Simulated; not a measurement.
# NbPO5 (P4/nmm): the host for defect calculations

Aim: the runs on the perfect crystal NbPO5 (P4/nmm) that a defect calculation needs first.

Program: an electronic-structure code. Level of theory: plane-wave PAW DFT, LDA; relaxation of the host's cell and atoms, in the first sound run; inputs show where later runs differ. Results are calculated unless marked as measured.

### 1. Starting point

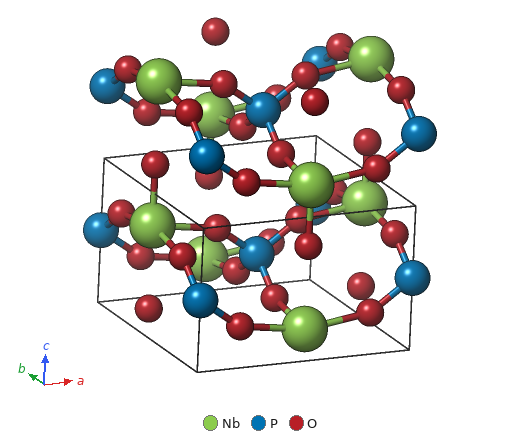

Start, viewed slightly off an axis; niobium green, phosphorus blue, oxygen red. 1×1×2 cells are drawn. Bonds to atoms that aren't drawn are left out. Some periodic images of atoms are drawn too.

### 2. Host cell relaxation

Cell and atoms are relaxed together, until forces and stress fall under their thresholds.

cell/input.yaml

```yaml
crystal:
  lattice:
    - [6.513189, 0.0, 0.0]
    - [0.0, 6.513189, 0.0]
    - [0.0, 0.0, 4.213442]
  atoms:
    - { symbol: Nb, position: [0.5, 0.0, 0.223491] }
    - { symbol: Nb, position: [0.0, 0.5, 0.776509] }
    - { symbol: P, position: [0.0, 0.0, 0.5] }
    - { symbol: P, position: [0.5, 0.5, 0.5] }
    - { symbol: O, position: [0.0, 0.806536, 0.710233] }
    - { symbol: O, position: [0.0, 0.193464, 0.710233] }
    - { symbol: O, position: [0.0, 0.5, 0.199646] }
    - { symbol: O, position: [0.5, 0.0, 0.800354] }
    - { symbol: O, position: [0.693464, 0.5, 0.710233] }
    - { symbol: O, position: [0.306536, 0.5, 0.710233] }
    - { symbol: O, position: [0.193464, 0.0, 0.289767] }
    - { symbol: O, position: [0.5, 0.306536, 0.289767] }
    - { symbol: O, position: [0.5, 0.693464, 0.289767] }
    - { symbol: O, position: [0.806536, 0.0, 0.289767] }
basis:
  ecutwfc: 420
  xc_grid: 2
hamiltonian:
  xc: lda
kpoints:
  mp_grid: { grid: [5, 5, 7] }
scf:
  occupations: { method: fixed }
  max_iter: 100
relax:
  f_tol: 0.005
  max_steps: 60
  cell: {}
output:
  forces: true
  stress: true
checkpoint:
  write: "../cell.run"
  compress: false
  write_wavefunctions: false
  write_every: 100000
```

Run with:

```
$ dft run input.yaml --threads 4 --pin off --max-ram 7536MiB --backend cpu --events-out ev --progress --plain --runs-dir out
```

Numbers of over 12 decimals in the logs are rounded to 6 here.

Log:

```text
[... repeated set-up lines and file paths are left out, and long positions are rounded to six places ...]
Engine: dft, x86_64-unknown-linux-gnu
Pseudopotentials: kind: paw
Pseudopotential: Nb, paw, valence charge 13, recommended cutoff 420 eV (normal), Nb.paw
Pseudopotential: P, paw, valence charge 5, recommended cutoff 420 eV (normal), P.paw
Pseudopotential: O, paw, valence charge 6, recommended cutoff 420 eV (normal), O.paw
Functional definition: SPW92
  exchange = slater_x
  correlation = pw_c
Crystal: 14 atoms, lattice volume = 178.741 Å³
Basis set: ecut = 420 eV, 3451 PW (Γ), exchange–correlation on 90×90×60 points (8 copies of the dense FFT grid, shifted against one another)
Bands: 62, of which v1, the nominal top of the filled ones, is band 48 counted from 1 (47 counted from 0)
Symmetry: 16 space group operations
Space group: P4/nmm (ITA 129), of the structure as read, at distance tolerance 5.6e-5 Å
k-points: 24 of 175
Non-local potential: Nb, projectors of the file, l = 0: 3, l = 1: 2, l = 2: 2, l = 3: 1
Non-local potential: P, projectors of the file, l = 0: 2, l = 1: 2, l = 2: 2
Non-local potential: O, projectors of the file, l = 0: 2, l = 1: 2, l = 2: 1
PAW form: soft (Blöchl's): semilocal exchange-correlation on the pseudo side does not see the compensation charge
PAW frozen core: Nb, regenerated for the run's functional, and the local potential with it (the file was generated under x = pbe(κ = 0.804, μ = 0.219515), c = pbe(β = 0.066725))
PAW frozen core: P, regenerated for the run's functional, and the local potential with it (the file was generated under x = pbe(κ = 0.804, μ = 0.219515), c = pbe(β = 0.066725))
PAW frozen core: O, regenerated for the run's functional, and the local potential with it (the file was generated under x = pbe(κ = 0.804, μ = 0.219515), c = pbe(β = 0.066725))
PAW one-centre angular grid: Nb, 590 points (default); XC on 64 Gauss nodes
PAW one-centre angular grid: P, 110 points (default); XC on 64 Gauss nodes
PAW one-centre angular grid: O, 110 points (default); XC on 64 Gauss nodes
Initial density: superposition of atomic densities (neutral atoms: chi_scale 0, normalization atom), corrected by the library's trained network
Initial wavefunctions: pseudopotential atomic-orbital guess
Functional: x = slater, c = lda
SCF iter   1: F=—  HF=-15899.632745 eV  |F-HF|=—  |Δ(HF+E_count)|=         —  Δρ=1.73e-2  dr2=5.15e-1  ethr=1.77e-3  ⟨swp⟩=5.0  Hψ=5728  notcnv=0  defer=251
preconditioner: auto → Resta (q_TF=auto, 2.460 Å⁻¹)  ε∞=4.7  [insulator: Δε(μ)=2.865 eV  Ē_g=12.995 eV  n_scr=46 (ndim 8)  ℏωp=24.8 eV  f_vac=0.092  ε∞_Penn≈4.7]
SCF iter   2: F=—  HF=-15899.538435 eV  |F-HF|=—  |Δ(HF+E_count)|=   9.43e-2  Δρ=7.87e-3  dr2=9.81e-2  ethr=5.37e-4  ⟨swp⟩=2.2  Hψ=2496  notcnv=0  defer=280
SCF iter   3: F=—  HF=-15899.520863 eV  |F-HF|=—  |Δ(HF+E_count)|=   1.76e-2  Δρ=2.78e-3  dr2=1.06e-2  ethr=1.02e-4  ⟨swp⟩=3.0  Hψ=2216  notcnv=0  defer=166
automatic band count: iteration 3 solves 57 bands in place of 62: the levels show a gap, and the empty bands left out lie too high to hold charge; the band table lists the bands solved (type scf.n_extra_bands for more)
SCF iter   4: F=—  HF=-15899.518654 eV  |F-HF|=—  |Δ(HF+E_count)|=   2.21e-3  Δρ=1.40e-3  dr2=3.15e-3  ethr=1.10e-5  ⟨swp⟩=2.7  Hψ=2158  notcnv=0  defer=168
SCF iter   5: F=—  HF=-15899.517960 eV  |F-HF|=—  |Δ(HF+E_count)|=   6.94e-4  Δρ=2.89e-4  dr2=1.80e-4  ethr=3.28e-6  ⟨swp⟩=2.1  Hψ=1905  notcnv=0  defer=168
SCF iter   6: F=—  HF=-15899.517980 eV  |F-HF|=—  |Δ(HF+E_count)|=   2.05e-5  Δρ=8.92e-5  dr2=2.22e-5  ethr=1.87e-7  ⟨swp⟩=2.2  Hψ=2034  notcnv=0  defer=147
SCF iter   7: F=—  HF=-15899.517978 eV  |F-HF|=—  |Δ(HF+E_count)|=   2.78e-6  Δρ=4.73e-5  dr2=4.41e-6  ethr=2.32e-8  ⟨swp⟩=2.0  Hψ=2121  notcnv=0  defer=143
SCF iter   8: F=—  HF=-15899.517977 eV  |F-HF|=—  |Δ(HF+E_count)|=   7.35e-7  Δρ=1.05e-5  dr2=2.48e-7  ethr=4.60e-9  ⟨swp⟩=2.1  Hψ=2039  notcnv=0  defer=136
SCF iter   9: F=-15899.517977 eV  HF=-15899.517977 eV  |F-HF|=4.46e-9  |Δ(HF+E_count)|=   9.37e-9  Δρ=2.11e-6  dr2=8.29e-9  ethr=1.04e-10  ⟨swp⟩=5.2  Hψ=5239  notcnv=0
SCF 1 converged in 9 iterations: F = -15899.517977 eV  dr2 = 8.29e-9
  greatest PAW one-centre occupation: 0.997 electrons in one spin orbital (limit 2), on the Nb atom at site 1 (counted from 0), in its partial waves of l = 0
relax step   1: F+E_penalty+E_count = -15899.51797681 eV  Δ(F+E_penalty+E_count) = +0.000e0 eV  max|allowed force component| = 1.021e0 eV/Å  Δτ_max = 0.0000 Å  P = -11.358 GPa  Ω = 178.741 Å³  (9 SCF iters, dr2 threshold 1.00e-7 eV, accepted)
[... the SCF cycles and remarks between the steps are left out from here to the last step ...]
relax step   2: F+E_penalty+E_count = -15900.04148793 eV  Δ(F+E_penalty+E_count) = -5.235e-1 eV  max|allowed force component| = 8.793e-1 eV/Å  Δτ_max = 0.1056 Å  P = +0.760 GPa  Ω = 163.784 Å³  energy of the carried Pulay correction = +8.814e-2 eV  (8 SCF iters, dr2 threshold 1.40e-6 eV, accepted)
relax step   3: F+E_penalty+E_count = -15900.05985658 eV  Δ(F+E_penalty+E_count) = -1.837e-2 eV  max|allowed force component| = 3.190e-1 eV/Å  Δτ_max = 0.0225 Å  P = -0.381 GPa  Ω = 165.478 Å³  energy of the carried Pulay correction = +7.776e-2 eV  (6 SCF iters, dr2 threshold 1.40e-6 eV, accepted)
relax step   4: F+E_penalty+E_count = -15900.07072836 eV  Δ(F+E_penalty+E_count) = -1.087e-2 eV  max|allowed force component| = 2.096e-1 eV/Å  Δτ_max = 0.0086 Å  P = +0.163 GPa  Ω = 164.812 Å³  energy of the carried Pulay correction = +8.183e-2 eV  (6 SCF iters, dr2 threshold 1.40e-6 eV, accepted)
relax step   5: F+E_penalty+E_count = -15900.07761954 eV  Δ(F+E_penalty+E_count) = -6.891e-3 eV  max|allowed force component| = 9.136e-2 eV/Å  Δτ_max = 0.0082 Å  P = +0.306 GPa  Ω = 164.287 Å³  energy of the carried Pulay correction = +8.504e-2 eV  (5 SCF iters, dr2 threshold 1.40e-6 eV, accepted)
relax step   6: F+E_penalty+E_count = -15900.07938152 eV  Δ(F+E_penalty+E_count) = -1.762e-3 eV  max|allowed force component| = 2.146e-2 eV/Å  Δτ_max = 0.0076 Å  P = +0.135 GPa  Ω = 164.198 Å³  energy of the carried Pulay correction = +8.559e-2 eV  (5 SCF iters, dr2 threshold 5.22e-7 eV, accepted)
relax step   7: F+E_penalty+E_count = -15900.07905239 eV  Δ(F+E_penalty+E_count) = +3.291e-4 eV  max|allowed force component| = 6.888e-3 eV/Å  Δτ_max = 0.0012 Å  P = -0.006 GPa  Ω = 164.266 Å³  energy of the carried Pulay correction = +8.517e-2 eV  (5 SCF iters, dr2 threshold 6.91e-8 eV, accepted)
relax step   8: F+E_penalty+E_count = -15900.07901615 eV  Δ(F+E_penalty+E_count) = +3.624e-5 eV  max|allowed force component| = 7.026e-3 eV/Å  Δτ_max = 0.0008 Å  P = +0.007 GPa  Ω = 164.273 Å³  energy of the carried Pulay correction = +8.513e-2 eV  (6 SCF iters, dr2 threshold 2.97e-9 eV, accepted)
relax step   9: F+E_penalty+E_count = -15900.07891941 eV  Δ(F+E_penalty+E_count) = +9.674e-5 eV  max|allowed force component| = 7.697e-4 eV/Å  Δτ_max = 0.0002 Å  P = -0.002 GPa  Ω = 164.290 Å³  energy of the carried Pulay correction = +8.503e-2 eV  (5 SCF iters, dr2 threshold 3.09e-9 eV, accepted)
relax step  10: F+E_penalty+E_count = -15900.02548036 eV  Δ(F+E_penalty+E_count) = +5.344e-2 eV  max|allowed force component| = 2.074e-3 eV/Å  Δτ_max = 0.0000 Å  P = -0.597 GPa  Ω = 164.290 Å³  stress off target by 7.30e-1 GPa  SCF on the basis re-selected at this cell (its energy is not comparable with the rows above)  (8 SCF iters)
relax step  11: F+E_penalty+E_count = -15900.03355369 eV  Δ(F+E_penalty+E_count) = -8.073e-3 eV  max|allowed force component| = 1.195e-1 eV/Å  Δτ_max = 0.0155 Å  P = +0.506 GPa  Ω = 162.898 Å³  energy of the carried Pulay correction = +8.368e-3 eV  (6 SCF iters, dr2 threshold 1.33e-6 eV, rejected (line search))
relax step  12: F+E_penalty+E_count = -15900.03168424 eV  Δ(F+E_penalty+E_count) = -6.204e-3 eV  max|allowed force component| = 3.529e-3 eV/Å  Δτ_max = 0.0081 Å  P = +0.000 GPa  Ω = 163.529 Å³  energy of the carried Pulay correction = +4.598e-3 eV  (9 SCF iters, accepted)
relax step  13: F+E_penalty+E_count = -15900.02754613 eV  Δ(F+E_penalty+E_count) = +4.138e-3 eV  max|allowed force component| = 3.375e-3 eV/Å  Δτ_max = 0.0000 Å  P = -0.028 GPa  Ω = 163.529 Å³  stress off target by 5.64e-2 GPa  SCF on the basis re-selected at this cell (its energy is not comparable with the rows above)  (6 SCF iters)
relax step  14: F+E_penalty+E_count = -15900.02789691 eV  Δ(F+E_penalty+E_count) = -3.508e-4 eV  max|allowed force component| = 2.771e-3 eV/Å  Δτ_max = 0.0008 Å  P = +0.001 GPa  Ω = 163.474 Å³  energy of the carried Pulay correction = +3.366e-4 eV  (6 SCF iters, dr2 threshold 7.95e-9 eV, accepted)
iter 1 solved again at ethr=2.82e-7 eV; its pass at ethr=3.10e-3 eV (dr2=2.71e-4 eV) is discarded
SCF iter   1: F=—  HF=-15900.027286 eV  |F-HF|=—  |Δ(HF+E_count)|=         —  Δρ=8.46e-6  dr2=1.61e-8  ethr=2.82e-7  ⟨swp⟩=4.1  Hψ=9744  notcnv=0  defer=286
eigensolver tolerance schedule: the retry pair's looser diagonalisation over-reported the residual by 16791.16 of it (diagonalisation noise at an unbounded share of the residual, at the tolerance the schedule requests for it); [...]
SCF iter   2: F=—  HF=-15900.027287 eV  |F-HF|=—  |Δ(HF+E_count)|=   1.81e-6  Δρ=4.14e-6  dr2=3.86e-9  ethr=1.68e-11  ⟨swp⟩=4.7  Hψ=3933  notcnv=0  defer=284
SCF iter   3: F=—  HF=-15900.027287 eV  |F-HF|=—  |Δ(HF+E_count)|=   2.21e-9  Δρ=7.82e-7  dr2=3.35e-10  ethr=4.02e-12  ⟨swp⟩=2.0  Hψ=1981  notcnv=0  defer=284
SCF iter   4: F=-15900.027287 eV  HF=-15900.027287 eV  |F-HF|=6.55e-11  |Δ(HF+E_count)|=  3.64e-11  Δρ=2.76e-7  dr2=8.78e-11  ethr=1.00e-12  ⟨swp⟩=5.4  Hψ=5421  notcnv=0
SCF 15 converged in 4 iterations: F = -15900.027287 eV  dr2 = 8.78e-11
relax step  15: F+E_penalty+E_count = -15900.02728739 eV  Δ(F+E_penalty+E_count) = +6.095e-4 eV  max|allowed force component| = 2.737e-3 eV/Å  Δτ_max = 0.0000 Å  P = -0.001 GPa  Ω = 163.474 Å³  stress off target by 1.93e-3 GPa  SCF on the basis re-selected at this cell (its energy is not comparable with the rows above)  (4 SCF iters)
basis re-selected at this cell: Δ(F+E_penalty+E_count) = +6.095e-4 eV, ΔP = -0.001 GPa vs the last step (what re-selecting the basis moved, of the pressure what is left beyond the Pulay correction that the steps carried, after the strain that the cell walked [...]
SCF converged after 4 iterations
Free energy (F): -15900.027287 eV
Harris-Foulkes:  -15900.027287 eV  (|F-HF|=6.55e-11)
Internal energy: -15900.027287 eV  (E = F + TS)
E sigma→0 (E₀):  -15900.027287 eV
Fermi energy:    5.821100 eV
--- Per-component energies (eV) ---
  E_band       = -585.784764
  E_kinetic    = 2705.929323
  E_local      = -6331.778262  (includes V_loc(G=0)·N_el)
  E_nonlocal   = 802.434691
  E_hartree    = 2164.156790
  E_xc         = -1197.958726
  E_vxc        = -1481.615354  (∫ρ·V_xc dr)
  E_paw        = -8484.016899  (= ΣΔE_a)
  E_vpaw       = -609.094032  (= ΣTr[D̂ρ^β])
  E_aug_tail   = 0.025220  (compensation charges beyond the density's cutoff)
  E_ewald      = -5560.874730
  E_core_change = 2.055307  (= ΣΔE_core)
  E_smearing   = -0.000000  (= −TS)
  E_closure    = -0.000000  (closes the sum)
  Σ components = -15900.027287   (vs F -15900.027287, Δ=0.00e0)
--- Forces (eV/Å), atoms counted from 1 ---
  atom   1  Nb     0.00000000     0.00000000     0.00273722
  atom   2  Nb     0.00000000     0.00000000    -0.00273722
  atom   3  P     -0.00000000     0.00000000     0.00000000
  atom   4  P     -0.00000000     0.00000000     0.00000000
  atom   5  O      0.00000000     0.00053319    -0.00062932
  atom   6  O     -0.00000000    -0.00053319    -0.00062932
  atom   7  O      0.00000000     0.00000000     0.00212140
  atom   8  O      0.00000000     0.00000000    -0.00212140
  atom   9  O     -0.00053319     0.00000000    -0.00062932
  atom  10  O      0.00053319    -0.00000000    -0.00062932
  atom  11  O     -0.00053319     0.00000000     0.00062932
  atom  12  O      0.00000000     0.00053319     0.00062932
  atom  13  O     -0.00000000    -0.00053319     0.00062932
  atom  14  O      0.00053319    -0.00000000     0.00062932
  max |Σ_I F_I| component: 8.67e-18 eV/Å
--- Stress (GPa, compression-positive) ---
       -0.001935       0.000000       0.000000
        0.000000      -0.001935       0.000000
        0.000000       0.000000       0.001678
  P = ⅓ Tr σ = -0.0007 GPa (-0.007 kbar)
--- Relaxed structure (12 steps of the walk, 11 accepted, 3 SCFs on fresh bases) ---
  F+E_penalty+E_count = -15900.02728739 eV   max|allowed force component| = 2.737e-3 eV/Å   (the final SCF, on the basis selected at the relaxed cell)
  cell:  # Å, volume = 163.4738 Å³
    - [6.404250, 0, 0.0]
    - [0, 6.404250, 0.0]
    - [0.0, 0.0, 3.985764]
  atoms:
    - { symbol: Nb, position: [0.5, -1.024785189615085e-19, 0.220595] }
    - { symbol: Nb, position: [0, 0.5, 0.779405] }
    - { symbol: P, position: [0, -1.024785189615084e-19, 0.5] }
    - { symbol: P, position: [0.5, 0.5, 0.5] }
    - { symbol: O, position: [0, 0.805081, 0.720029] }
    - { symbol: O, position: [0, 0.194919, 0.720029] }
    - { symbol: O, position: [0, 0.5, 0.225471] }
    - { symbol: O, position: [0.5, -1.0247851896150849e-19, 0.774529] }
    - { symbol: O, position: [0.694919, 0.5, 0.720029] }
    - { symbol: O, position: [0.305081, 0.5, 0.720029] }
    - { symbol: O, position: [0.194919, -1.0247851896150848e-19, 0.279971] }
    - { symbol: O, position: [0.5, 0.305081, 0.279971] }
    - { symbol: O, position: [0.5, 0.694919, 0.279971] }
    - { symbol: O, position: [0.805081, -1.0247851896150838e-19, 0.279971] }
```

The job ended after 59 s (4 threads of Intel Xeon Platinum 8259CL at 2.50GHz (Skylake/Cascade Lake), shared host; peak memory 0.72 GiB; 3.7 min of CPU time).

The steps of the relaxation:

```csv
step,energy less that of the first step (eV),largest force component (eV/Å),pressure (GPa),volume (Å³)
1,0.0000,1.0209,-11.36,178.74
2,-0.5235,0.8793,0.76,163.78
3,-0.5419,0.3190,-0.38,165.48
4,-0.5528,0.2096,0.16,164.81
5,-0.5596,0.0914,0.31,164.29
6,-0.5614,0.0215,0.14,164.20
7,-0.5611,0.0069,-0.01,164.27
8,-0.5610,0.0070,0.01,164.27
9,-0.5609,0.0008,0.00,164.29
10,-0.5075,0.0021,-0.60,164.29
11,-0.5156,0.1195,0.51,162.90
12,-0.5137,0.0035,0.00,163.53
13,-0.5096,0.0034,-0.03,163.53
14,-0.5099,0.0028,0.00,163.47
15*,-0.5093,0.0027,0.00,163.47
```

Relaxation steps marked * repeat the geometry before them on a plane-wave basis chosen anew for their cell, so energy and pressure can jump there. The log counts 3 steps on a newly chosen plane-wave basis, not all of them marked here; energy and pressure can jump at such steps. Relaxation step 11 was tried and not accepted.

The run keeps the 16 symmetry operations that it works with, so distortions that break them were not tested.

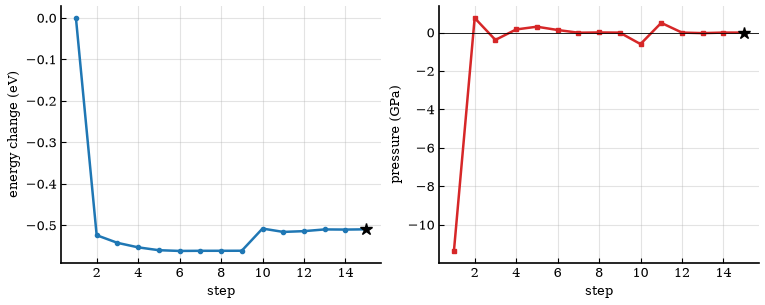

Energy and pressure along the relaxation. Stars mark steps on a basis chosen anew.

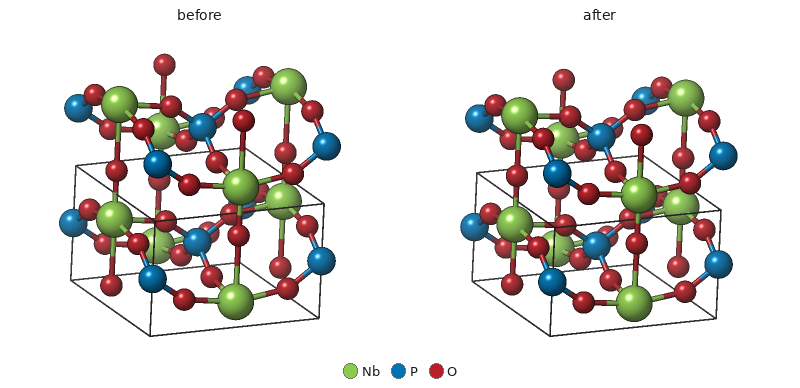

The structure before and after the relaxation, drawn at the same scale.

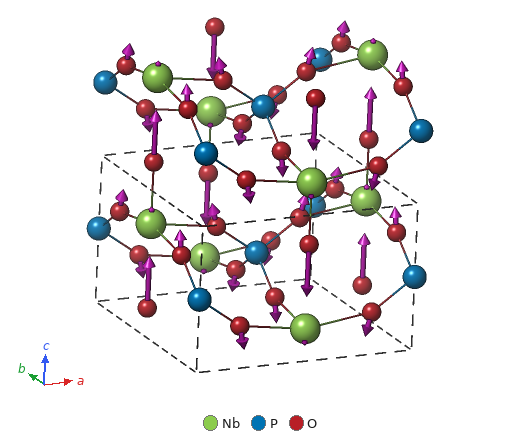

Displacements in the relaxation, exaggerated, measured against the changing cell; the longest in the cell stands for 0.10 Å. Bonds to atoms that aren't drawn are left out. 1×1×2 cells are drawn. Some periodic images of atoms are drawn too.

| conventional cell, symmetrised | before | after | change |
| --- | --- | --- | --- |
| a (Å) | 6.513 | 6.404 | -1.7 % |
| b (Å) | 6.513 | 6.404 | -1.7 % |
| c (Å) | 4.213 | 3.986 | -5.4 % |
| volume (Å³/atom) | 12.77 | 11.68 | -8.5 % |

The atoms that moved most (Å, as changes of fractional coordinates times the final cell):

| atom | dx | dy | dz | length |
| --- | --- | --- | --- | --- |
| O7 | 0.000 | 0.000 | 0.103 | 0.103 |
| O8 | 0.000 | 0.000 | -0.103 | 0.103 |
| O14 | -0.009 | 0.000 | -0.039 | 0.040 |
| O5 | 0.000 | -0.009 | 0.039 | 0.040 |
| O9 | 0.009 | 0.000 | 0.039 | 0.040 |
| O13 | 0.000 | 0.009 | -0.039 | 0.040 |
| O12 | 0.000 | -0.009 | -0.039 | 0.040 |
| O6 | 0.000 | 0.009 | 0.039 | 0.040 |

Numbers from this step:

```yaml
pressure: -7.31e-4 GPa
```

The relaxation ends with a largest force component of 0.0027 eV/Å and a pressure of 0.00 GPa.

### 3. Primitive cell on a dense mesh

A dense mesh gives the host's converged energy, against which the supercell's sampling is tested.

This step: plane-wave PAW DFT, LDA; single point of the host's primitive cell on a dense mesh.

dense/input.yaml

```yaml
crystal:
  lattice:
    - [6.4042496388, 0.0, 0.0]
    - [0.0, 6.4042496388, 0.0]
    - [0.0, 0.0, 3.9857638769]
  atoms:
    - { symbol: Nb, position: [0.5, 0.0, 0.2205951124] }
    - { symbol: Nb, position: [0.0, 0.5, 0.7794048876] }
    - { symbol: P, position: [0.0, 0.0, 0.5] }
    - { symbol: P, position: [0.5, 0.5, 0.5] }
    - { symbol: O, position: [0.0, 0.8050814939, 0.7200293641] }
    - { symbol: O, position: [0.0, 0.1949185061, 0.7200293641] }
    - { symbol: O, position: [0.0, 0.5, 0.2254705498] }
    - { symbol: O, position: [0.5, 0.0, 0.7745294502] }
    - { symbol: O, position: [0.6949185061, 0.5, 0.7200293641] }
    - { symbol: O, position: [0.3050814939, 0.5, 0.7200293641] }
    - { symbol: O, position: [0.1949185061, 0.0, 0.2799706359] }
    - { symbol: O, position: [0.5, 0.3050814939, 0.2799706359] }
    - { symbol: O, position: [0.5, 0.6949185061, 0.2799706359] }
    - { symbol: O, position: [0.8050814939, 0.0, 0.2799706359] }
basis:
  ecutwfc: 420
  xc_grid: 2
hamiltonian:
  xc: lda
kpoints:
  mp_grid: { grid: [5, 5, 7] }
scf:
  occupations: { method: fermi_dirac, width: 0.01 }
  max_iter: 80
```

Log:

```text
[...]
Crystal: 14 atoms, lattice volume = 163.474 Å³
Basis set: ecut = 420 eV, 3209 PW (Γ), exchange–correlation on 90×90×54 points (8 copies of the dense FFT grid, shifted against one another)
Bands: 62, of which v1, the nominal top of the filled ones, is band 48 counted from 1 (47 counted from 0)
Symmetry: 16 space group operations
[...]
k-points: 24 of 175
[...]
SCF iter   1: F=—  HF=-15900.129960 eV  |F-HF|=—  |Δ(HF+E_count)|=         —  Δρ=1.69e-2  dr2=4.24e-1  ethr=1.77e-3  ⟨swp⟩=7.2  Hψ=7195  notcnv=0  defer=44
[...]
SCF iter   8: F=-15900.027287 eV  HF=-15900.027287 eV  |F-HF|=3.26e-8  |Δ(HF+E_count)|=   2.88e-7  Δρ=6.79e-6  dr2=7.91e-8  ethr=1.70e-10  ⟨swp⟩=2.0  Hψ=4277  notcnv=0
SCF 1 converged in 8 iterations: F = -15900.027287 eV  dr2 = 7.91e-8
[...]
SCF converged after 8 iterations
Free energy (F): -15900.027287 eV
[...]
Internal energy: -15900.027287 eV  (E = F + TS)
E sigma→0 (E₀):  -15900.027287 eV
Fermi energy:    7.475243 eV
[...]
```

Run time: 3.9 s. Hardware: 4 threads; peak memory 0.67 GiB.

(Part 1 of 3 ends here.)

[Logs are printed without paths, hosts, clocks, repeated set-up lines and the standing remarks that a program may print on its own settings, such as how far it seeks lower states.]

[Hosts, paths, dates, database ids (printed as entryN), source tags and the programs' standing remarks are cut or masked in the printed files.]

[Runs of the host that timed out are not shown.]

[For some hosts the program warned that the k-mesh of the response run may be too coarse for force constants and the static dielectric constant; such warnings are not always shown.]
